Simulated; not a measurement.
# Al_Si in SiC (P6_3mc): charge-transition levels and formation energies

Wanted: the transition levels of a substitutional impurity in SiC (P6_3mc), from a cell of 108 host atoms with 1 Si taken out and 1 Al put in.

Calculated with an electronic-structure code; place-levels on r2SCAN runs: charge-transition levels and formation energies with image-charge correction and potential alignment at the atomic sites; PAW set soft_1.

The experiments to compare with:

For SiC, 6H (bulk crystal, literature), “Charge spill-out and work function of few-layer graphene on SiC(0001)” (2018, arxiv:1806.04908) quotes earlier work: band gap (indirect gap, experimental literature value) 3.03 eV [Literature value cited in passing in the theory part; temperature and measurement method …].

## Step 1: The starting structure

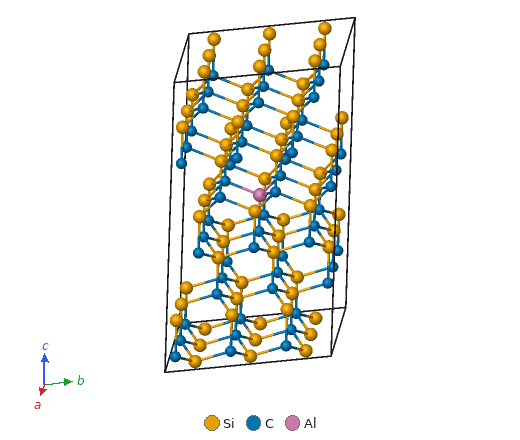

The starting structure, seen slightly off an axis (silicon orange, carbon blue, aluminium pink). Some periodic images of atoms are drawn too.

The cell holds 108 atoms: 53 Si, 54 C and 1 Al. Its edges and angles: a = 9.236 Å, b = 9.236 Å, c = 15.108 Å, α = 90.0°, β = 90.0°, γ = 120.0°. It derives from SiC (space group P6_3mc). Nearest the centre at fractional (0.667, 0.667, 0.500): Al101 at 0.00 Å, C71 at 1.89 Å, C107 at 1.89 Å, C59 at 1.89 Å, C104 at 1.89 Å, Si77 at 3.08 Å, Si53 at 3.08 Å, Si5 at 3.08 Å.

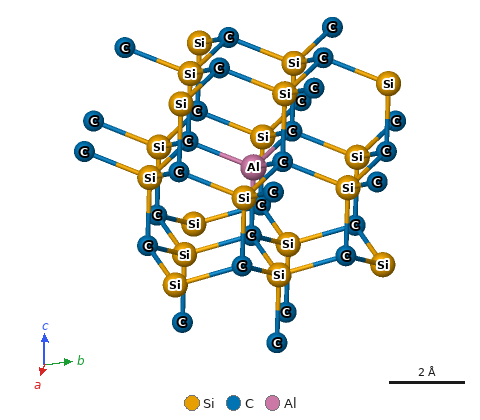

The atoms within 5 Å of the centre.

Known beforehand: the electronic dielectric constant, (7.09, 7.09, 7.35), and the static one, (10.43, 10.43, 10.95), computed on the host (DFPT, PBEsol, on the r2SCAN cell), and a cell off the functional's own equilibrium shifts the ionic part.

The cell's shortest repeat is 9.2 Å.

## Step 2: Charge states

A transition level is the Fermi level at which two charge states cost the same, so each charge needs its own total energy, at its own relaxed structure.

Random displacements of about 0.05 Å break the site symmetry at the start, so that the relaxation can reach a distorted minimum if there is one. Forces are taken at one point at (¼, ¼, ¼). The cell holds 1 electron more than the neutral one, with a uniform background that keeps it neutral on the whole.

The sampling was tested on the host first: at the k-points planned (1x1x1 shifted 0.25 0.25 0.25) its energy lies -0.041 eV an atom from the dense-mesh value, a large miss, so this sampling is coarse for the host.

One state's input; the others differ in charge, spin, start and seed, and in occupations where the table says so.

The input, qm1.relax/input.yaml:

```yaml
crystal:
  lattice:
    - [3.07866498, 0.0, 0.0]
    - [-1.53933249, 2.66620208, 0.0]
    - [0.0, 0.0, 15.1078644]
  atoms:
    - { symbol: Si, position: [0.33333333, 0.66666667, 0.8329854] }
    - { symbol: Si, position: [0.66666667, 0.33333333, 0.3329854] }
    - { symbol: Si, position: [0.66666667, 0.33333333, 0.66650102] }
    - { symbol: Si, position: [0.33333333, 0.66666667, 0.16650102] }
    - { symbol: Si, position: [0.0, 0.0, 0.49972248] }
    - { symbol: Si, position: [0.0, 0.0, 0.99972248] }
    - { symbol: C, position: [0.0, 0.0, 0.87436694] }
    - { symbol: C, position: [0.0, 0.0, 0.37436694] }
    - { symbol: C, position: [0.33333333, 0.66666667, 0.70799668] }
    - { symbol: C, position: [0.66666667, 0.33333333, 0.20799668] }
    - { symbol: C, position: [0.66666667, 0.33333333, 0.54152848] }
    - { symbol: C, position: [0.33333333, 0.66666667, 0.04152848] }
  supercell: [3, 3, 1]
  defects: [{ substitution: { at: 100, symbol: Al } }]
total_charge: -1
basis:
  ecutwfc: 500
  xc_grid: 2
hamiltonian:
  xc: r2scan
  pseudopotentials: { kind: paw, paw: { folder: soft_1 } }
kpoints:
  mp_grid: { grid: [1, 1, 1], shift: [0.25, 0.25, 0.25] }
scf:
  occupations: { method: fixed }
  max_iter: 100
output:
  forces: true
  charged_corrections:
    epsilon: [7.09, 7.09, 7.35]
    static_epsilon: [10.43, 10.43, 10.95]
relax:
  f_tol: 0.02
  max_steps: 80
  random_displacement: { amplitude: 0.05, seed: 4907 }
checkpoint:
  write: "../qm1.relax.run"
  compress: false
  write_wavefunctions: true
  write_every: 100000
```

The run is started by

```sh
$ dft run input.yaml --threads 4 --pin off --max-ram 15073MiB --backend cpu --events-out ev --progress --plain --runs-dir out
```

Defect states can disperse in a cell of this size, so the energy is taken again at a 2×2×2 shifted mesh, on the relaxed structure.

The run of this state that the levels use, under r2SCAN:

The input, qm1.point/input.yaml:

```yaml
crystal:
  checkpoint: "../qm1.relax.run"
  host: checkpoint
total_charge: -1
basis:
  ecutwfc: 500
  xc_grid: 2
hamiltonian:
  xc: r2scan
  pseudopotentials: { kind: paw, paw: { folder: soft_1 } }
kpoints:
  mp_grid: { grid: [2, 2, 2], shift: [0.5, 0.5, 0.5] }
scf:
  occupations: { method: fermi_dirac, width: 0.01 }
  max_iter: 100
output:
  forces: true
  eigenvalues: true
  charged_corrections:
    epsilon: [7.09, 7.09, 7.35]
    static_epsilon: [10.43, 10.43, 10.95]
    defect_position: [0.666667, 0.666667, 0.499722]
  eigenstates: { localisation: true }
  populations: true
  band_densities: [{ bands: [v1, v1] }, { bands: [c1, c1] }]
  write_density: true
  write_potential: true
  volumetric_format: npy
checkpoint:
  read: "../qm1.relax.run"
  write: "../qm1.point.run"
  compress: false
  write_wavefunctions: false
  write_every: 100000
```

Relaxations under r2SCAN at one point at (¼, ¼, ¼); times on 4 threads of Arm Neoverse V1, shared host:

```
charge  moment (μB)  occupations    outcome  steps  largest displacement against the far atoms (Å)     time
    −1            0        fixed  converged      5                                            0.09  2.9 min
     0            1        fixed  converged      7                                            0.12   10 min
    +1            0        fixed  converged      6                                            0.13  3.6 min
    +1            2        fixed  converged      7                                            0.12  9.5 min
```

Single points under r2SCAN at a 2×2×2 shifted mesh; times on 4 threads of Arm Neoverse V1, shared host:

| charge | moment (μB) | occupations | outcome | time |
| --- | --- | --- | --- | --- |
| −1 | 0 | fermi-dirac | converged | 3.5 min |
| 0 | 1 | fermi-dirac | converged | 9.4 min |
| +1 | 0 | fermi-dirac | converged | 4.1 min |
| +1 | 2 | fermi-dirac | converged | 8.9 min |

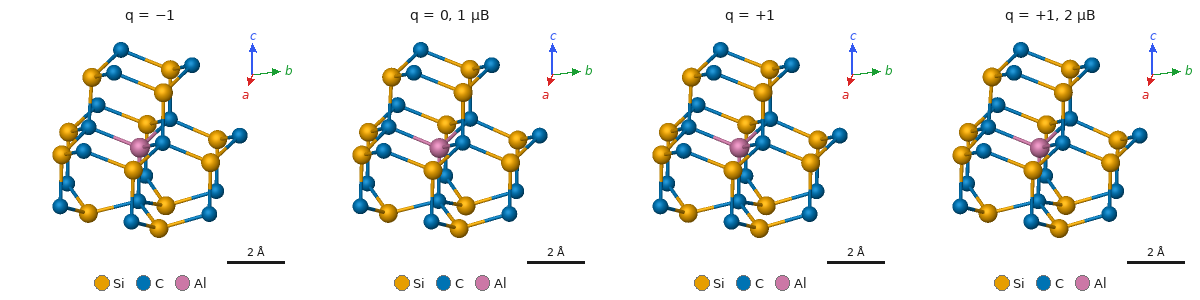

The structures near the centre after relaxation with r2SCAN, by charge.

Distances (Å) from Al101 to the nearest atoms after relaxation with r2SCAN:

```
charge  moment (μB)      1.      2.      3.      4.       5.       6.
    −1            0  C 1.96  C 1.97  C 1.97  C 1.98  Si 3.07  Si 3.07
     0            1  C 1.96  C 1.97  C 1.97  C 2.01  Si 3.05  Si 3.06
    +1            0  C 1.95  C 1.96  C 1.99  C 2.00  Si 3.06  Si 3.06
    +1            2  C 1.96  C 1.98  C 1.98  C 2.01  Si 3.06  Si 3.07
```

## Step 3: place-levels, r2SCAN

A charged cell interacts with its images and the background, and its potential has another zero than the host's. place-levels removes the first by a point-charge model, screened by the static dielectric constant since the ions have relaxed around the charge, and the second by comparing potentials at atoms far from the defect.

The host is a run of the defect-free crystal in the same cutoffs, grids and k-points, so that basis and sampling errors cancel in part in the differences. The host is run in a cell of 12 atoms on a matching mesh. Its band edges are searched through the zone by a band path, so the gap is smaller than, or equal to, that on the mesh. Chemical potentials are energies per atom of Si (diamond) and Al (fcc), run with the same functional and cutoff.

The input, levels.point.yaml:

```yaml
host:
  run: host.point.run
states: [qm1.point.run, q0_M1.point.run, qp1.point.run, qp1_M2.point.run]
geometry_from:
  qm1.point.run: qm1.relax.run
  q0_M1.point.run: q0_M1.relax.run
  qp1.point.run: qp1.relax.run
  qp1_M2.point.run: qp1_M2.relax.run
  host.point.run: host.relax.run
chemical_potentials:
  Si:
    energy: -639.06578
    dataset: <sha256 of the dataset>
  Al:
    energy: -540.418346
    dataset: <sha256 of the dataset>
epsilon: [7.09, 7.09, 7.35]
static_epsilon: [10.43, 10.43, 10.95]
vertical:
  - { from: qm1.point.run, to: qm1.point_neutral.run }
  - { from: qp1.point.run, to: qp1.point_neutral.run }
  - { from: qp1_M2.point.run, to: qp1_M2.point_neutral.run }
```

The run is started by

```sh
$ dft place-levels levels.point.yaml -- --threads 4 --pin off --max-ram 15073MiB
```

Numbers of over 12 decimals in the logs are rounded to 6 here.

Log:

```text
[... repeated set-up lines and file paths are left out, and long positions are rounded to six places ...]
(+1/0) 0.034 eV beneath the valence edge (-0.193 eV without the band-filling correction), in the valence band
(0/-1) 0.081 eV above the valence edge, 2.287 eV under the conduction edge
formation energy of charge +1: +1.866 eV with the Fermi level at the valence edge
formation energy of charge 0: +1.832 eV with the Fermi level at the valence edge
formation energy of charge -1: +1.913 eV with the Fermi level at the valence edge
vertical -1 to 0: no energy, since no alignment is typed
  the change from vertical[0].from (qm1.point.run) to vertical[0].to (qm1.point_neutral.run): by its potential at epsilon [7.09, 7.09, 7.35] it stands at 0.590 0.743 0.535, with an rms radius of about 5.0 Å (2.6 2.6 3.3 Å across the planes of the cell's [...]
vertical +1 to 0: no energy, since no alignment is typed
  the change from vertical[1].from (qp1.point.run) to vertical[1].to (qp1.point_neutral.run): by its potential at epsilon [7.09, 7.09, 7.35] it stands at 0.591 0.749 0.524, with an rms radius of about 6.5 Å (2.9 2.9 5.0 Å across the planes of the cell's [...]
vertical +1 to 0: no energy, since no alignment is typed
  the change from vertical[2].from (qp1_M2.point.run) to vertical[2].to (qp1_M2.point_neutral.run): by its potential at epsilon [7.09, 7.09, 7.35] it stands at 0.565 0.749 0.435, with an rms radius of about 6.2 Å (2.2 2.4 5.3 Å across the planes of the cell's [...]
  edges by r2scan, gap 2.368 eV; the host is sampled to repeats of 18.47 Å
  the defect's cells are sampled to repeats of 18.47 Å, like sampling
  charge +1: -48040.6948 eV with its correction of +0.007 eV, at epsilon [10.43, 10.43, 10.95], aligned at sites: -0.1596 eV, mean over 73 atomic sites at or beyond 4.62 Å from the host's site at [0.6663, 0.6671, 0.4997] by the defect at [0.6667, 0.6667, [...]
  states[2] (qp1.point.run): levels filled in part (TS 0.013 eV): its energy is of no whole electron's
  charge 0: +0.000 eV for its dipole among its images, +0.000 omitted
  states[1] (q0_M1.point.run): levels filled in part (TS 0.004 eV): its energy is of no whole electron's
  charge -1: -48021.9380 eV with its correction of +0.181 eV, at epsilon [10.43, 10.43, 10.95], aligned at sites: -0.0142 eV, mean over 73 atomic sites at or beyond 4.62 Å from the host's site at [0.6663, 0.6671, 0.4997] by the defect at [0.6667, 0.6667, [...]
  charge +1: states[3] (qp1_M2.point.run) stands 0.058 eV higher, with a moment of 2.00 μB against 0.00
  states[3] (qp1_M2.point.run): levels filled in part (TS 0.006 eV): its energy is of no whole electron's
  of states[2] (qp1.point.run): it parts from the run at its places by a charge that spreads by about 2.9 Å along one vector (1.4 Å or more is wide), by its potential at epsilon [7.09, 7.09, 7.35], taken for that of held ions (one typed too small widens it), [...]
  of states[1] (q0_M1.point.run): its moments are held at its close (magnetization.spin_locking), by a field of 0.029 eV a Bohr magneton, and its energy and levels are of the state that this holds: a run that lets them go can end lower; [...]
  of states[0] (qm1.point.run): how wide its charge is, is not read beside other atoms or cores, and a band state would take no correction. [...]
  of states[3] (qp1_M2.point.run): it parts from the run at its places by a charge that spreads by about 5.3 Å along one vector (2.6 Å or more is wide), by its potential at epsilon [7.09, 7.09, 7.35], taken for that of held ions (one typed too small widens [...]
  of vertical[0].from (qm1.point.run): it parts from the run at its places by a charge that spreads by about 2.6 Å along one vector (1.4 Å or more is wide), by its potential at epsilon [7.09, 7.09, 7.35], taken for that of held ions (one typed too small [...]
  vertical[0].to (qm1.point_neutral.run): levels filled in part (TS 0.006 eV): its energy is of no whole electron's
  of vertical[0].to (qm1.point_neutral.run): its moments are held at its close (magnetization.spin_locking), by a field of 0.065 eV a Bohr magneton, and its energy and levels are of the state that this holds: a run that lets them go can end lower; [...]
  vertical[1].from (qp1.point.run): levels filled in part (TS 0.013 eV): its energy is of no whole electron's
  of vertical[1].from (qp1.point.run): its sublattices stand up to 0.0166 Å off the host's, which by the two runs' forces adds about +0.03 eV to its energy against the host's, and moves the band edges: relax the crystal first, and build the cells on it; [...]
  vertical[1].to (qp1.point_neutral.run): levels filled in part (TS 0.004 eV): its energy is of no whole electron's
  of vertical[1].to (qp1.point_neutral.run): its moments are held at its close (magnetization.spin_locking), by a field of 0.011 eV a Bohr magneton, and its energy and levels are of the state that this holds: a run that lets them go can end lower; [...]
  vertical[2].from (qp1_M2.point.run): levels filled in part (TS 0.006 eV): its energy is of no whole electron's
  of vertical[2].from (qp1_M2.point.run): its moments are held at its close (magnetization.spin_locking), by a field of 0.067 eV a Bohr magneton, and its energy and levels are of the state that this holds: a run that lets them go can end lower; [...]
  vertical[2].to (qp1_M2.point_neutral.run): levels filled in part (TS 0.004 eV): its energy is of no whole electron's
  of vertical[2].to (qp1_M2.point_neutral.run): its moments are held at its close (magnetization.spin_locking), by a field of 0.020 eV a Bohr magneton, and its energy and levels are of the state that this holds: a run that lets them go can end lower; [...]
```

Elapsed: 0.64 s, on 4 threads of Arm Neoverse V1, shared host.

(Part 1 of 2 ends here.)

[Logs are printed without paths, hosts, clocks, repeated set-up lines and the standing remarks that a program may print on its own settings, such as how far it seeks lower states.]

[Hosts, paths, dates, database ids (printed as entryN), source tags and the programs' standing remarks are cut or masked in the printed files.]

[Where a table of states has a column of steps, it counts the stored structures, which are thinned; the runs took as many ionic steps or more.]

[A defect's name tells the site on which it was built; relaxed atoms can leave that site.]

[For some hosts the program warned that the k-mesh of the response run may be too coarse for force constants and the static dielectric constant; such warnings are not shown here.]
